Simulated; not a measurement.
**CeC2 (I4/mmm): phonons and vibrational spectra**

Wanted: phonon frequencies of CeC2 (I4/mmm) and what follows from them.

Main program and level: unnamed code; DFT PBEsol, scalar-relativistic, plane waves, PAW.

**1. The starting structure**

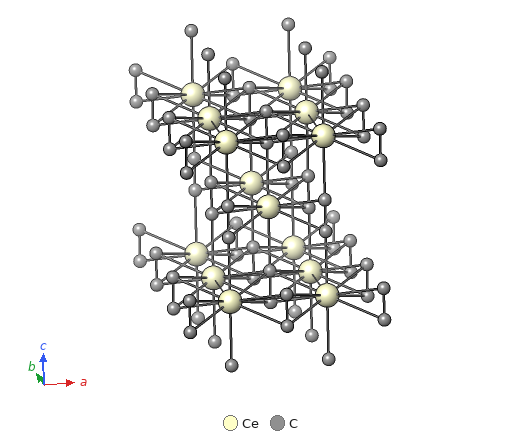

Start, viewed slightly off an axis; cerium light yellow, carbon grey. 1×2×1 cells are drawn. This picture shows the conventional cell, with its axes. Some periodic images of atoms are drawn too.

Coordinates:

```cif
data_structure
_symmetry_space_group_name_H-M 'P 1'
_symmetry_Int_Tables_number 1
_cell_length_a 4.2421
_cell_length_b 4.2421
_cell_length_c 4.2421
_cell_angle_alpha 125.648
_cell_angle_beta 125.648
_cell_angle_gamma 80.468
_cell_volume 48.63
loop_
_atom_site_label
_atom_site_type_symbol
_atom_site_fract_x
_atom_site_fract_y
_atom_site_fract_z
_atom_site_occupancy
Ce1 Ce 0.00000 0.00000 0.00000 1
C2 C 0.40110 0.40110 0.00000 1
C3 C 0.59890 0.59890 0.00000 1
```

**2. Rough relaxation**

The start is far from rest, so a relaxation with loose tolerances brings it close first.

Contents of input.yaml:

```yaml
crystal:
  lattice:
    - [-1.9375, 1.9375, 3.2385]
    - [1.9375, -1.9375, 3.2385]
    - [1.9375, 1.9375, -3.2385]
  atoms:
    - { symbol: Ce, position: [0.0, 0.0, 0.0] }
    - { symbol: C, position: [0.4011, 0.4011, 0.0] }
    - { symbol: C, position: [0.5989, 0.5989, 0.0] }
kpoints:
  mp_grid: { grid: [8, 8, 8] }
hamiltonian:
  xc: pbesol
scf:
  occupations: { method: gaussian, width: 0.1 }
output:
  forces: true
  stress: true
  eigenvalues: true
relax:
  adjacent_minimum: "off"
  f_tol: 0.05
  max_steps: 80
  cell: { stress_tol: 0.5 }
```

Run with:

```console
$ dft run input.yaml --threads 8 --pin off --max-ram 14336MiB --backend cpu --events-out ev --progress --plain --runs-dir out
```

Numbers of over 12 decimals in the logs are rounded to 6 here.

What it wrote:

```text
The last accepted step is kept in <dir> (removed where the run ends without a failure and the disk answers)
band count auto-derived: 20 (N_el = 20.0; filled up to band 10; 14 by the electrons, moments and atoms)
Engine: dft, aarch64-unknown-linux-gnu
Pseudopotentials: kind: paw
Pseudopotential: Ce, paw, valence charge 12, recommended cutoff 420 eV (normal), Ce.paw
[...]
F+E_penalty+E_count = -6978.59771183 eV   max|allowed force component| = 4.246e-3 eV/Å   (the final SCF, on the basis selected at the relaxed cell)
  cell:  # Å, volume = 43.0057 Å³
    - [-1.854566, 1.854566, 3.125948]
    - [1.854566, -1.854566, 3.125948]
    - [1.854566, 1.854566, -3.125948]
  atoms:
    - { symbol: Ce, position: [-3.403650482302288e-19, -3.4036504823022883e-19, 0] }
    - { symbol: C, position: [0.394993, 0.394993, 0] }
    - { symbol: C, position: [0.605007, 0.605007, 0] }
[key lines of the parts left out:]
SCF converged after 6 iterations
Free energy (F): -6978.597712 eV
Fermi energy:    12.544504 eV
P = ⅓ Tr σ = -0.1902 GPa (-1.902 kbar)
```

Elapsed: 3.1 s, on 8 threads of Arm Neoverse V2, shared host; peak memory 0.43 GiB.

This run has no spin polarisation, although Ce can carry a moment.

The steps of the relaxation:

```
step  energy less that of the first step (eV)  largest force component (eV/Å)  pressure (GPa)  volume (Å³)
   1                                   0.0000                          1.7822           -8.08        48.63
   2                                  -0.2219                          0.8951            4.69        42.04
   3                                  -0.2410                          0.2383           -0.28        43.24
   4                                  -0.2424                          0.0519            0.03        43.02
   5                                  -0.2424                          0.0010            0.00        43.01
  6*                                  -0.2377                          0.0042           -0.19        43.01
```

Relaxation steps marked * repeat the geometry before them on a plane-wave basis chosen anew for their cell, so energy and pressure can jump there.

Forces are held to the 16 operations that the run works with; a distortion that breaks them can't arise in this run.

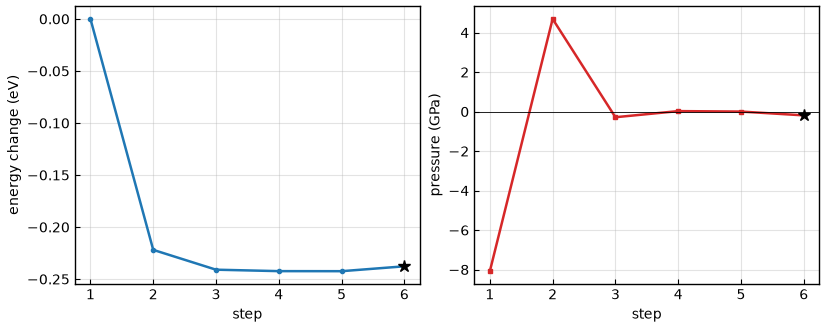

Energy and pressure along the relaxation. Stars mark steps on a basis chosen anew.

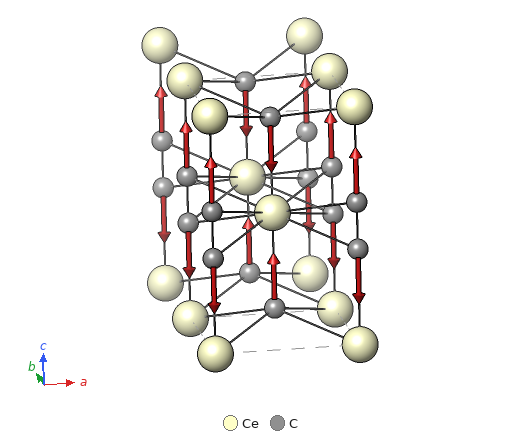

Displacements in the relaxation, exaggerated, measured against the changing cell; the longest in the cell stands for 0.04 Å. 1×2×1 conventional cells are drawn. Some periodic images of atoms are drawn too.

```csv
"conventional cell, symmetrised",before,after,change
a (Å),3.875,3.709,-4.3 %
b (Å),3.875,3.709,-4.3 %
c (Å),6.477,6.252,-3.5 %
volume (Å³/atom),16.21,14.34,-11.6 %
```

The atoms that moved most (Å, as changes of fractional coordinates times the final cell):

```
atom     dx     dy      dz  length
  C2  0.000  0.000  -0.038   0.038
  C3  0.000  0.000   0.038   0.038
```

Final coordinates:

```cif
data_structure
_symmetry_space_group_name_H-M 'P 1'
_symmetry_Int_Tables_number 1
_cell_length_a 4.0805
_cell_length_b 4.0805
_cell_length_c 4.0805
_cell_angle_alpha 125.935
_cell_angle_beta 125.935
_cell_angle_gamma 79.995
_cell_volume 43.01
loop_
_atom_site_label
_atom_site_type_symbol
_atom_site_fract_x
_atom_site_fract_y
_atom_site_fract_z
_atom_site_occupancy
Ce1 Ce 0.00000 0.00000 0.00000 1
C2 C 0.39499 0.39499 0.00000 1
C3 C 0.60501 0.60501 0.00000 1
```

This step gave:

* pressure: -0.1902 GPa
* volume per atom: 14.34 Å³
* gap on the k-mesh: 0 eV

In this step the volume went from 16.21 to 14.34 Å³/atom.

**3. Relaxation**

Harmonic phonons are second derivatives at a point where the forces vanish, and they are wanted at zero stress, so atoms and cell are relaxed first.

input.yaml, the sections that differ from step 2:

```yaml
crystal:
  lattice:
    - [-1.8545657682, 1.8545657682, 3.1259475425]
    - [1.8545657682, -1.8545657682, 3.1259475425]
    - [1.8545657682, 1.8545657682, -3.1259475425]
  atoms:
    - { symbol: Ce, position: [0.0, 0.0, 0.0] }
    - { symbol: C, position: [0.3949934109, 0.3949934109, 0.0] }
    - { symbol: C, position: [0.6050065891, 0.6050065891, 0.0] }
kpoints:
  mp_grid: { grid: [16, 16, 16] }
relax:
  adjacent_minimum: "off"
  f_tol: 0.005
  max_steps: 80
  cell: { stress_tol: 0.05 }
# hamiltonian, scf, output: as in step 2
```

What it wrote:

```text
[...]
Crystal: 3 atoms, lattice volume = 43.006 Å³
Basis set: ecut = 420 eV, 831 PW (Γ), exchange–correlation on 60×60×60 points (8 copies of the dense FFT grid, shifted against one another)
Bands: 20, of which v1, the nominal top of the filled ones, is band 10 counted from 1 (9 counted from 0)
Symmetry: 16 space group operations
[...]
k-points: 349 of 4096
[...]
--- Relaxed structure (3 steps of the walk, 2 accepted, 1 SCFs on fresh bases) ---
[...]
cell:  # Å, volume = 42.9338 Å³
    - [-1.852956, 1.852956, 3.126146]
    - [1.852956, -1.852956, 3.126146]
    - [1.852956, 1.852956, -3.126146]
  atoms:
    - { symbol: Ce, position: [0, 0, 0] }
    - { symbol: C, position: [0.395017, 0.395017, 0] }
    - { symbol: C, position: [0.604983, 0.604983, 0] }
[key lines of the parts left out:]
SCF converged after 7 iterations
Free energy (F): -6978.596862 eV
Fermi energy:    12.569567 eV
P = ⅓ Tr σ = -0.0076 GPa (-0.076 kbar)
```

Elapsed: 7.8 s, on 8 threads; peak memory 0.63 GiB.

Little changed from the start: no atom moved by 0.005 Å and no cell edge by 0.1 %.

Numbers from this step:

```yaml
pressure: -0.007621 GPa
volume_per_atom: 14.31 Å³
```

In this step the volume went from 14.34 to 14.31 Å³/atom.

**4. Relaxing to small forces for the phonons**

Phonons need a cell at rest on their own settings, so the relaxation is repeated with tight tolerances on forces and stress, using the mesh and the filling of the phonon run that follows.

Contents of input.yaml:

```yaml
crystal:
  lattice:
    - [-1.852955817, 1.852955817, 3.1261455818]
    - [1.852955817, -1.852955817, 3.1261455818]
    - [1.852955817, 1.852955817, -3.1261455818]
  atoms:
    - { symbol: Ce, position: [0.0, 0.0, 0.0] }
    - { symbol: C, position: [0.3950166938, 0.3950166938, 0.0] }
    - { symbol: C, position: [0.6049833062, 0.6049833062, 0.0] }
kpoints:
  mp_grid: { grid: [16, 16, 16] }
hamiltonian:
  xc: pbesol
scf:
  occupations: { method: methfessel_paxton, width: 0.2 }
output:
  forces: true
  stress: true
  eigenvalues: true
  write_density: true
  write_potential: true
  elf: true
  volumetric_format: npy
relax:
  adjacent_minimum: "off"
  f_tol: 0.001
  max_steps: 60
  cell: { stress_tol: 0.01 }
```

What it wrote:

```text
[...]
Crystal: 3 atoms, lattice volume = 42.934 Å³
Basis set: ecut = 420 eV, 831 PW (Γ), exchange–correlation on 60×60×60 points (8 copies of the dense FFT grid, shifted against one another)
Bands: 20, of which v1, the nominal top of the filled ones, is band 10 counted from 1 (9 counted from 0)
Symmetry: 16 space group operations
[...]
k-points: 349 of 4096
[...]
--- Relaxed structure (6 steps of the walk, 5 accepted, 2 SCFs on fresh bases) ---
[...]
cell:  # Å, volume = 42.8119 Å³
    - [-1.851144, 1.851144, 3.123372]
    - [1.851144, -1.851144, 3.123372]
    - [1.851144, 1.851144, -3.123372]
  atoms:
    - { symbol: Ce, position: [0, 0, 0] }
    - { symbol: C, position: [0.394886, 0.394886, 0] }
    - { symbol: C, position: [0.605114, 0.605114, 0] }
[key lines of the parts left out:]
SCF converged after 4 iterations
Free energy (F): -6978.583011 eV
Fermi energy:    12.605800 eV
P = ⅓ Tr σ = -0.0001 GPa (-0.001 kbar)
```

It took 16 s on 8 threads; peak memory 0.61 GiB; 1.9 min of CPU time.

Little changed from the start: no atom moved by 0.005 Å and no cell edge by 0.1 %.

Numbers from this step:

- pressure: -9.38e-5 GPa
- volume per atom: 14.27 Å³

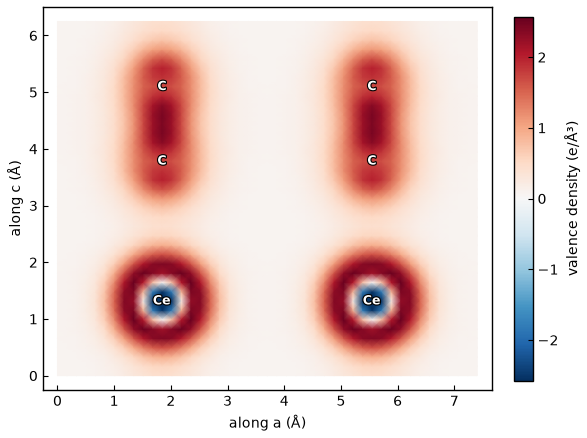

Valence density in the ac plane of the conventional cell at fractional y = 0.000, with atoms of Ce and C within 0.2 Å of it. It is the smooth field of the valence electrons, not physical close to the nuclei. The map starts off the cell's origin, so that atoms lie inside it.

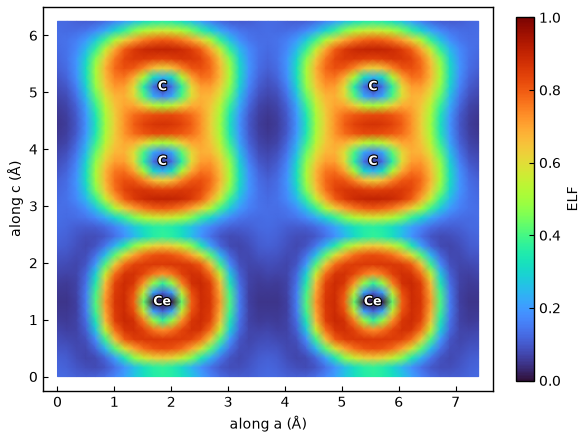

ELF in the ac plane of the conventional cell at fractional y = 0.000, with atoms of Ce and C within 0.2 Å of it. It is the smooth field of the valence electrons, not physical close to the nuclei. The map starts off the cell's origin, so that atoms lie inside it.

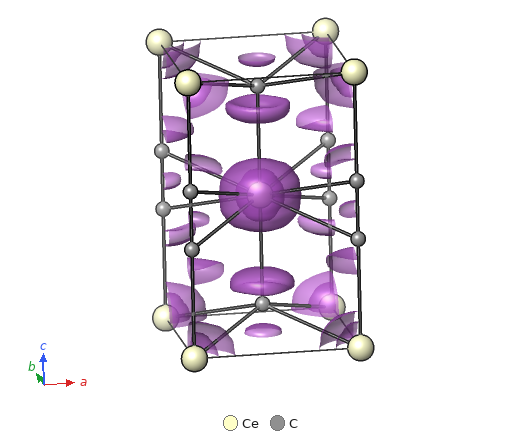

Surface of ELF = 0.82.

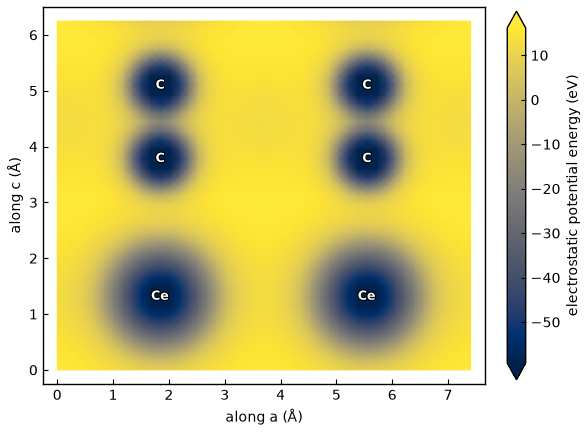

Electrostatic potential energy in the ac plane of the conventional cell at fractional y = 0.000, with atoms of Ce and C within 0.2 Å of it. With pseudopotentials it is smooth inside the atoms' cores, unlike the true potential. The map starts off the cell's origin, so that atoms lie inside it.

The largest force component left is 0.0062 meV/Å and the pressure is 0.000 GPa, within the tolerances set. The cell now holds 14.27 Å³/atom.

**5. Linear response at the zone centre**

The zone centre comes first: it holds the modes that light can see, as far as symmetry allows. No field response is asked, since the mesh shows no gap.

input.yaml, the sections that differ from step 4:

```yaml
crystal:
  lattice:
    - [-1.8511439244, 1.8511439244, 3.1233716128]
    - [1.8511439244, -1.8511439244, 3.1233716128]
    - [1.8511439244, 1.8511439244, -3.1233716128]
  atoms:
    - { symbol: Ce, position: [0.0, 0.0, 0.0] }
    - { symbol: C, position: [0.3948862179, 0.3948862179, 0.0] }
    - { symbol: C, position: [0.6051137821, 0.6051137821, 0.0] }
output:
  eigenvalues: true
phonons:
  method: dfpt
# kpoints, hamiltonian, scf: as in step 4
# relax: removed
```

What it wrote:

```text
[...]
zone centre: on kpoints.mp_grid the ground state, and the responses unless they are solved on pairs of k-points, stand on 621 of the mesh's 4096 k-points, reduced under 4 symmetry operations, with k and −k counted as one. Each operation leaves every solved displacement unchanged or reverses it
[...]
Crystal: 3 atoms, lattice volume = 42.812 Å³
Basis set: ecut = 420 eV, 831 PW (Γ), exchange–correlation on 60×60×60 points (8 copies of the dense FFT grid, shifted against one another)
Bands: 20, of which v1, the nominal top of the filled ones, is band 10 counted from 1 (9 counted from 0)
Symmetry: 16 space group operations
k-points: 621 of 4096 (irreducible under 4 space group operations, time reversal used)
[...]
SCF iter   1: F=—  HF=-6983.381153 eV  |F-HF|=—  |Δ(HF+E_count)|=         —  Δρ=2.18e-1  dr2=1.64e1  ethr=3.10e-3  ⟨swp⟩=5.1  Hψ=52526  notcnv=0
[...]
SCF iter  14: F=-6978.583011 eV  HF=-6978.583011 eV  |F-HF|=9.09e-13  |Δ(HF+E_count)|=  3.64e-12  S|Δr|=    0.00e0  Δρ=4.54e-8  dr2=4.49e-13  ethr=1.00e-12  ⟨swp⟩=7.2  Hψ=52084  notcnv=0
SCF 1 converged in 14 iterations: F = -6978.583011 eV  dr2 = 4.49e-13
[...]
DFPT response loops at Γ: preconditioner auto → Kerker (q_TF=auto, 2.403 Å⁻¹) (partly filled bands, converged f_vac=0.003); β = 1.00, the filter's whole step (`scf.mixing.beta` (0.50) is not read by the response loops under this deck's `scf.mixing.preconditioner`; to damp them name `kerker` or `kerker_dos`, under which they read `scf.mixing.beta`, and type it under 1.00, their step now; both keys bind the ground state too); Broyden in place of MSR1
SCF converged after 14 iterations
[...]
Free energy (F): -6978.583011 eV
[...]
Internal energy: -6978.603533 eV  (E = F + TS)
E sigma→0 (E₀):  -6978.588142 eV
Entropy (-TS):   0.020522 eV (6.841 meV/atom)
Fermi energy:    12.605800 eV
[...]
--- Band table (eV; the first three rows and the last of 621) ---
  k-point 0: bands = [... 6 lower, 7.8532, 9.6105, 9.6105, 12.2476, 12.2476, 12.8447, 13.1170, 13.2995, ... 6 higher]
  k-point 1: bands = [... 6 lower, 7.8066, 9.3317, 9.5941, 12.0368, 12.3760, 12.9530, 13.0217, 13.3212, ... 6 higher]
  k-point 2: bands = [... 6 lower, 7.7039, 8.7715, 9.5685, 11.6168, 12.6345, 12.9482, 13.0986, 13.2438, ... 6 higher]
  k-point 620: bands = [... 6 lower, 9.4446, 9.4446, 10.1542, 11.7072, 13.1511, 13.1657, 13.2045, 13.2400, ... 6 higher]
--- Phonons (Γ-DFPT): 4 representative perturbations + reference, on 621 of 4096 k-points (Σ response iterations 19) ---
  k mesh reduced under 4 symmetry operations, with k and −k counted as one. Each operation leaves every solved displacement unchanged or reverses it
  ASR residual: 2.357e-4 → 0.000e0 eV/Å²; symmetrization residual: 6.619e-6 eV/Å²
  ASR residual per site (eV/Å²): 2.36e-4 1.36e-5 1.36e-5
  Γ frequencies (cm⁻¹): 0.00 0.00 0.00 334.34 334.34 337.77 337.77 391.73 1532.49
  non-analytic LO–TO correction: not included (Born effective charges unavailable; polar crystals: no LO–TO splitting at Γ)
```

It took 44 s on 8 threads; peak memory 1.8 GiB; 5.1 min of CPU time.

Reading the cycles: dr2 is the Hartree energy of the density residual (eV), the measure of convergence; HF is the Harris–Foulkes estimate of the energy, which meets the free energy F at convergence.

Numbers from this step:

```
sum-rule residual before enforcement                    : 2.36e-4 eV/Å²
point group                                             : 4/mmm
highest optical mode at the zone centre (no LO-TO term) : 1532 cm⁻¹
lowest optical zone-centre mode                         : 334.3 cm⁻¹
```

Patterns of degenerate modes are one choice out of their space. Modes at Γ, with each element's share of the kinetic energy:

| mode | frequency (cm⁻¹) | symmetry | Ce % | C % |
| --- | --- | --- | --- | --- |
| 1 | 0.0 | acoustic | 85 | 15 |
| 2 | 0.0 | acoustic | 85 | 15 |
| 3 | 0.0 | acoustic | 85 | 15 |
| 4 | 334.3 | Eg | 0 | 100 |
| 5 | 334.3 | Eg | 0 | 100 |
| 6 | 337.8 | Eu | 15 | 85 |
| 7 | 337.8 | Eu | 15 | 85 |
| 8 | 391.7 | A2u | 15 | 85 |
| 9 | 1532.5 | A1g | 0 | 100 |

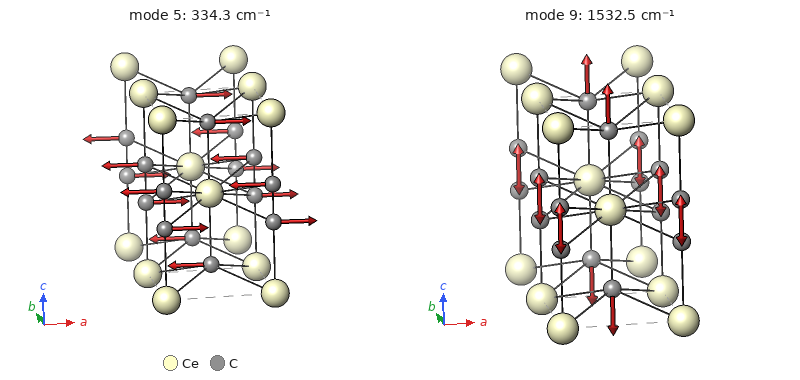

Displacement patterns of modes 5 and 9 at Γ; arrows are exaggerated. 1×2×1 conventional cells are drawn. Some periodic images of atoms are drawn too.

Before it was imposed, the acoustic sum rule was missed by 2.4e-4 eV/Å². Small misses are needed for a sound result but don't prove that mesh and cutoff are converged. The lowest optical mode is real, 334 cm⁻¹.

(Continued in part 2 of 2.)

[Logs are printed without paths, hosts, clocks, repeated set-up lines and the standing remarks that a program may print on its own settings, such as how far it seeks lower states.]

[Hosts, paths, dates, database ids (printed as entryN), source tags and the programs' standing remarks are cut or masked in the printed files.]
